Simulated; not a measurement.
# Counting the atoms in a cell of CoCu₂SnSe₄

CoCu₂SnSe₄, tetragonal, space group I4̄2m (No. 121); a = 5.570 Å and c = 10.847 Å. Cell and atoms were relaxed with PBEsol with D3(BJ) dispersion.

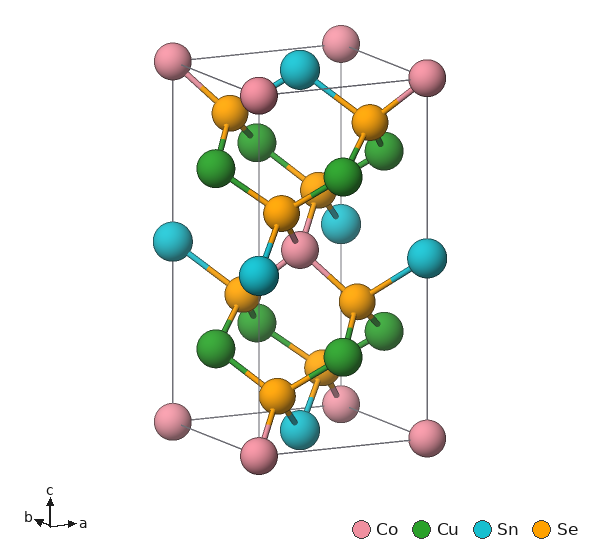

An atom on a face belongs half to this cell, one on an edge a quarter and one at a corner an eighth, since the neighbouring cells share it. That gives:

| element | place | drawn | share of each | atoms |
| --- | --- | --- | --- | --- |
| Co | at a corner | 8 | 1/8 | 1 |
| Co | inside | 1 | 1 | 1 |
| Cu | on a face | 8 | 1/2 | 4 |
| Sn | on an edge | 4 | 1/4 | 1 |
| Sn | on a face | 2 | 1/2 | 1 |
| Se | inside | 8 | 1 | 8 |

So the cell holds 2 Co, 4 Cu, 2 Sn and 8 Se, which is two formula units of CoCu₂SnSe₄.

Its volume is 336.52 Å³ and the atoms in it weigh 1241.24 u, so the density is 1241.24 × 1.6605 / 336.52 = 6.12 g/cm³.

The run (cell relaxation, PBEsol+D3(BJ), spin-polarised, CoCu2SnSe4, 8 atoms, k-mesh 8×8×8, cutoff 420 eV) took 4.6 min on 8 threads of Arm Neoverse V1, shared host.
